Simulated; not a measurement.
**CH5B2FO: one molecule under many settings**

How do the results and run time of CH5B2FO respond when the settings are drawn wide?

The runs use an electronic-structure code, Gaussian basis; the settings change from run to run.

### Step 1. The geometry

An earlier PBE0-D4 in a triple-zeta def2 set relaxation fixed the geometry.

10 atoms, charge 0, spin multiplicity 1.

Atoms are counted from 1 here; the program's logs count them from 0.

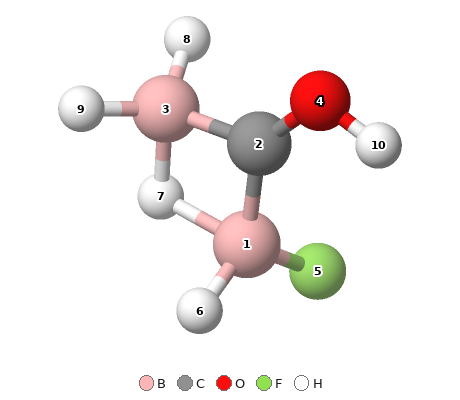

The structure; boron pink, carbon grey, oxygen red, fluorine green, hydrogen white; atoms are numbered from 1 in the order of the file.

Geometry (Å):

```mol
CH5B2FO
  3D, bonds by distance, orders not assigned

 10 10  0  0  0  0  0  0  0  0999 V2000
   -0.2291    0.9768   -0.3441 B   0  0
    0.5339   -0.3762   -0.2671 C   0  0
   -0.5548   -0.7193    0.7438 B   0  0
    1.6031   -0.9429   -0.6817 O   0  0
    0.3194    2.1246    0.1438 F   0  0
   -0.9954    1.0278   -1.2749 H   0  0
   -1.1447    0.4773    0.6546 H   0  0
   -0.1070   -0.8379    1.8557 H   0  0
   -1.4642   -1.4339    0.4192 H   0  0
    2.1221   -0.3475   -1.2464 H   0  0
  1  2  8  0
  1  5  8  0
  1  6  8  0
  1  7  8  0
  2  3  8  0
  2  4  8  0
  3  7  8  0
  3  8  8  0
  3  9  8  0
  4 10  8  0
M  END
```

### Step 2. B3LYP5/def2-TZVP

File in.yaml:

```yaml
crystal:
  periodic: [false, false, false]
  atoms:
    - {symbol: B, position_ang: [-0.229145, 0.976843, -0.344119]}
    - {symbol: C, position_ang: [0.533853, -0.376176, -0.267063]}
    - {symbol: B, position_ang: [-0.554756, -0.719330, 0.743810]}
    - {symbol: O, position_ang: [1.603078, -0.942890, -0.681717]}
    - {symbol: F, position_ang: [0.319406, 2.124615, 0.143767]}
    - {symbol: H, position_ang: [-0.995422, 1.027843, -1.274850]}
    - {symbol: H, position_ang: [-1.144709, 0.477291, 0.654559]}
    - {symbol: H, position_ang: [-0.107045, -0.837924, 1.855657]}
    - {symbol: H, position_ang: [-1.464166, -1.433886, 0.419240]}
    - {symbol: H, position_ang: [2.122107, -0.347485, -1.246385]}
basis:
  gaussian: {orbitals: def2-TZVP}
hamiltonian: {xc: {name: B3LYP5}}
```

The run is started by

```sh
dft run in.yaml --threads 2 --pin off --events-out ev --progress --plain --max-ram 4352MiB
```

The program printed:

```text
Functional definition: B3LYP5
  name "B3LYP5"
  cite "Stephens, Devlin, Chabalowski & Frisch, J. Phys. Chem. 98, 11623 (1994) doi:10.1021/j100096a001"
  cite "Becke, Phys. Rev. A 38, 3098 (1988) doi:10.1103/PhysRevA.38.3098"
  cite "Lee, Yang & Parr, Phys. Rev. B 37, 785 (1988) doi:10.1103/PhysRevB.37.785"
  cite "Vosko, Wilk & Nusair, Can. J. Phys. 58, 1200 (1980) doi:10.1139/p80-159"
  parameter a0 = 0.2
  parameter ax = 0.72
  parameter ac = 0.81
  exchange = (1 - a0 - ax)*slater_x + ax*b88_x + a0*exact_x
  correlation = (1 - ac)*vwn5_c + ac*lyp_c
1045 factors; their error is unknown
mean field evaluation 1: about -7228.5785 eV, gradient 5.0e1 eV
mean field evaluation 2: about -7228.0630 eV, gradient 5.6e1 eV
mean field evaluation 4: about -7233.9567 eV, gradient 2.7e0 eV
mean field evaluation 8: about -7233.9721 eV, gradient 8.6e-2 eV
mean field evaluation 16: about -7233.9779 eV, gradient 1.9e-5 eV
mean field -7233.97789161 eV, -265.8437841505 hartree, gradient 1.9e-5 eV, S^2 0.000000; 0 other end points of the search recorded, 0 dependent functions left out
reference -7233.97815257 eV, -265.8437937406 hartree; 19, 19 occupied and 166, 166 virtual orbitals, 1045 factors
Total energy: -7233.97815257 eV, -265.8437937406 hartree
```

It took 2.4 s on 2 threads of Arm Neoverse V2, shared host; peak memory 0.37 GiB.

### Step 3. HSE06/aug-pcseg-2

This run has density fitting with cc-pVTZ-jkfit, a grid of angular degree 23, a point charge of -1.00 e beside it, the search for lower states set to light.

Edit in.yaml of step 2 so:

```diff
@@ -14,3 +14,5 @@
 basis:
-  gaussian: {orbitals: def2-TZVP}
-hamiltonian: {xc: {name: B3LYP5}}
+  gaussian: {orbitals: aug-pcseg-2, fitting: {mean_field: cc-pVTZ-jkfit}, final_grid: {core_spheres: 8, valence_spheres: 7, degree: 23}, point_charges: [{charge: -1.00, position_ang: [5.705, -0.738, 0.396]}]}
+hamiltonian: {xc: {name: HSE06}}
+scf: {lower_state_search: light}
+output: {forces: true}
```

Launched as before.

The program printed (excerpt; [...] marks lines left out):

```text
Functional definition: HSE06
  name "HSE06"
  cite "Heyd, Scuseria & Ernzerhof, J. Chem. Phys. 118, 8207 (2003) doi:10.1063/1.1564060"
  cite "Krukau, Vydrov, Izmaylov & Scuseria, J. Chem. Phys. 125, 224106 (2006) doi:10.1063/1.2404663"
  cite "Heyd & Scuseria, J. Chem. Phys. 120, 7274 (2004) doi:10.1063/1.1668634"
  cite "Ernzerhof & Perdew, J. Chem. Phys. 109, 3313 (1998) doi:10.1063/1.476928"
  cite "Perdew, Burke & Ernzerhof, Phys. Rev. Lett. 77, 3865 (1996) doi:10.1103/PhysRevLett.77.3865"
  parent pbe
[...]
  # The whole range is PBE's own exchange, as in plane waves. The composition of these papers is wPBEh.
[...]
545 factors; integrals over basis functions are off by at most 7.8e-1 eV
545 factors; integrals over basis functions are off by at most 2.5e-5 eV
[...]
Atom 0 at    -0.229145     0.976843    -0.344119 Å, force     0.082773    -0.023196     0.012062 eV/Å
Atom 1 at     0.533853    -0.376176    -0.267063 Å, force     0.541667    -0.189969    -0.162835 eV/Å
Atom 2 at    -0.554756    -0.719330     0.743810 Å, force    -0.049404    -0.063652     0.089656 eV/Å
Atom 3 at     1.603078    -0.942890    -0.681717 Å, force    -0.495457     0.235750     0.000909 eV/Å
Atom 4 at     0.319406     2.124615     0.143767 Å, force    -0.118571     0.036494    -0.005875 eV/Å
Atom 5 at    -0.995422     1.027843    -1.274850 Å, force    -0.022367     0.035492    -0.006662 eV/Å
Atom 6 at    -1.144709     0.477291     0.654559 Å, force    -0.001601     0.025797     0.010402 eV/Å
Atom 7 at    -0.107045    -0.837924     1.855657 Å, force    -0.037511     0.032329    -0.029370 eV/Å
Atom 8 at    -1.464166    -1.433886     0.419240 Å, force    -0.021652    -0.002234    -0.009045 eV/Å
Atom 9 at     2.122107    -0.347485    -1.246385 Å, force     0.267413    -0.115106     0.216953 eV/Å
Dipole moment:     0.676243    -0.253201    -0.442336 e Å
```

Run time: 6.5 s. Hardware: 2 threads of Arm Neoverse V2, shared host; peak memory 0.85 GiB.

Largest force 0.597 eV/Å, dipole 4.07 D.

### Step 4. RPBE/aug-cc-pVTZ

Set apart from the defaults: charge -1, multiplicity 2, restricted open-shell orbitals, D4 dispersion.

Edit in.yaml of step 3 so:

```diff
@@ -14,5 +14,6 @@
 basis:
-  gaussian: {orbitals: aug-pcseg-2, fitting: {mean_field: cc-pVTZ-jkfit}, final_grid: {core_spheres: 8, valence_spheres: 7, degree: 23}, point_charges: [{charge: -1.00, position_ang: [5.705, -0.738, 0.396]}]}
-hamiltonian: {xc: {name: HSE06}}
-scf: {lower_state_search: light}
+  gaussian: {orbitals: aug-cc-pVTZ}
+total_charge: -1
+magnetization: {spin_polarized: false, initial_magnetization: 1}
+hamiltonian: {xc: {name: RPBE}, dispersion: d4}
 output: {forces: true}
```

The command is unchanged.

The program printed (excerpt; [...] marks lines left out):

```text
Functional definition: RPBE
  name "RPBE"
  cite "Hammer, Hansen & Nørskov, Phys. Rev. B 59, 7413 (1999) doi:10.1103/PhysRevB.59.7413"
  cite "Perdew, Burke & Ernzerhof, Phys. Rev. Lett. 77, 3865 (1996) doi:10.1103/PhysRevLett.77.3865"
[...]
1412 factors; their error is unknown
[...]
mean field -7237.73688876 eV, -265.9819247475 hartree, gradient 2.2e-5 eV, S^2 0.750000; 12 other end points of the search recorded, 0 dependent functions left out
[...]
reference -7237.73694712 eV, -265.9819268924 hartree; 20, 19 occupied and 325, 326 virtual orbitals, 1412 factors
Total energy: -7238.48966191 eV, -266.0095886507 hartree
Atom 0 at    -0.229145     0.976843    -0.344119 Å, force     0.363273    -1.797531    -0.612938 eV/Å
Atom 1 at     0.533853    -0.376176    -0.267063 Å, force    -2.553484     2.155690     0.841940 eV/Å
Atom 2 at    -0.554756    -0.719330     0.743810 Å, force     0.143400    -0.170726     0.068580 eV/Å
Atom 3 at     1.603078    -0.942890    -0.681717 Å, force     2.866404    -2.041379    -0.982497 eV/Å
Atom 4 at     0.319406     2.124615     0.143767 Å, force     0.394560     1.616561     0.563819 eV/Å
Atom 5 at    -0.995422     1.027843    -1.274850 Å, force    -0.408863     0.375249    -0.317527 eV/Å
Atom 6 at    -1.144709     0.477291     0.654559 Å, force    -0.322183     0.026900     0.251543 eV/Å
Atom 7 at    -0.107045    -0.837924     1.855657 Å, force    -0.152351    -0.000203     0.574219 eV/Å
Atom 8 at    -1.464166    -1.433886     0.419240 Å, force    -0.515735    -0.398451    -0.012562 eV/Å
Atom 9 at     2.122107    -0.347485    -1.246385 Å, force     0.184980     0.233891    -0.374578 eV/Å
Dipole moment:    -0.135556     0.032528     0.307725 e Å
```

Wall time 49 s (2 threads of Arm Neoverse V2, shared host); peak memory 1.6 GiB.

Largest force 3.654 eV/Å.

### Step 5. PBEsol/aug-cc-pVTZ

Options: D3(BJ) dispersion.

Edit in.yaml of step 4 so:

```diff
@@ -15,5 +15,2 @@
   gaussian: {orbitals: aug-cc-pVTZ}
-total_charge: -1
-magnetization: {spin_polarized: false, initial_magnetization: 1}
-hamiltonian: {xc: {name: RPBE}, dispersion: d4}
-output: {forces: true}
+hamiltonian: {xc: {name: PBEsol}, dispersion: d3bj}
```

Same command.

The program printed:

```text
Functional definition: PBEsol
  name "PBEsol"
  cite "Perdew et al., Phys. Rev. Lett. 100, 136406 (2008) doi:10.1103/PhysRevLett.100.136406"
  cite "Perdew, Burke & Ernzerhof, Phys. Rev. Lett. 77, 3865 (1996) doi:10.1103/PhysRevLett.77.3865"
  parent pbesol
  exchange = pbesol_x
  correlation = pbesol_c
1412 factors; their error is unknown
mean field evaluation 1: about -7193.4681 eV, gradient 5.9e1 eV
mean field evaluation 2: about -7183.3646 eV, gradient 8.4e1 eV
mean field evaluation 4: about -7202.0846 eV, gradient 9.4e0 eV
mean field evaluation 8: about -7202.2665 eV, gradient 9.9e-2 eV
mean field evaluation 16: about -7202.2282 eV, gradient 2.3e-4 eV
mean field -7202.22824188 eV, -264.6770060434 hartree, gradient 4.9e-5 eV, S^2 0.000000; 0 other end points of the search recorded, 0 dependent functions left out
reference -7202.22830431 eV, -264.6770083376 hartree; 19, 19 occupied and 326, 326 virtual orbitals, 1412 factors
Total energy: -7202.28920831 eV, -264.6792465184 hartree
```

Wall time 5.5 s (2 threads of Arm Neoverse V2, shared host); peak memory 0.5 GiB.

### Step 6. PBE0-DH/def2-TZVPP

Options: unrestricted orbitals, a grid of angular degree 11, the search for lower states set to full.

Edit in.yaml of step 5 so:

```diff
@@ -14,3 +14,6 @@
 basis:
-  gaussian: {orbitals: aug-cc-pVTZ}
-hamiltonian: {xc: {name: PBEsol}, dispersion: d3bj}
+  gaussian: {orbitals: def2-TZVPP, final_grid: {core_spheres: 5, valence_spheres: 4, degree: 11}}
+magnetization: {spin_polarized: true, initial_magnetization: 0}
+hamiltonian: {xc: {name: PBE0-DH}}
+scf: {lower_state_search: full}
+output: {forces: true}
```

Same command.

The program printed (excerpt; [...] marks lines left out):

```text
Functional definition: PBE0-DH
  name "PBE0-DH"
  cite "Brémond & Adamo, J. Chem. Phys. 135, 024106 (2011) doi:10.1063/1.3604569"
  cite "Perdew, Burke & Ernzerhof, Phys. Rev. Lett. 77, 3865 (1996) doi:10.1103/PhysRevLett.77.3865"
[...]
1372 factors; integrals over basis functions are off by at most 1.1e-3 eV
[...]
mean field -7225.81655529 eV, -265.5438605725 hartree, gradient 5.9e-6 eV, S^2 0.000000; 0 other end points of the search recorded, 0 dependent functions left out
5 core orbitals not correlated: weight in the atoms' cores, before any rotation towards them, 1.000 or more for the frozen orbitals, at most 0.000 for the correlated occupied ones
reference -7225.81657689 eV, -265.5438613662 hartree; 14, 14 occupied and 206, 206 virtual orbitals, 1372 factors
second order -28.80133689 eV of doubles, -0.00000000 eV of singles
[...]
Total energy: -7229.41674400 eV, -265.6761650672 hartree
Atom 0 at    -0.229145     0.976843    -0.344119 Å, force    -0.130290     0.174316     0.050937 eV/Å
Atom 1 at     0.533853    -0.376176    -0.267063 Å, force     0.411021    -0.068629    -0.094494 eV/Å
Atom 2 at    -0.554756    -0.719330     0.743810 Å, force    -0.161216    -0.057269     0.105631 eV/Å
Atom 3 at     1.603078    -0.942890    -0.681717 Å, force    -0.106812     0.350006    -0.136768 eV/Å
Atom 4 at     0.319406     2.124615     0.143767 Å, force    -0.024768    -0.225774    -0.131313 eV/Å
Atom 5 at    -0.995422     1.027843    -1.274850 Å, force     0.116843    -0.022439     0.095893 eV/Å
Atom 6 at    -1.144709     0.477291     0.654559 Å, force     0.041559    -0.035697     0.005568 eV/Å
Atom 7 at    -0.107045    -0.837924     1.855657 Å, force    -0.037364     0.027937    -0.113460 eV/Å
Atom 8 at    -1.464166    -1.433886     0.419240 Å, force     0.102151     0.061841    -0.002298 eV/Å
Atom 9 at     2.122107    -0.347485    -1.246385 Å, force    -0.211124    -0.204292     0.220306 eV/Å
Dipole moment:     0.466299    -0.215159    -0.441187 e Å
```

Wall time 17 s (2 threads of Arm Neoverse V2, shared host); peak memory 1 GiB.

Largest force 0.427 eV/Å, dipole 3.25 D, ⟨S²⟩ 0.000.

[end of part 1 of 2]
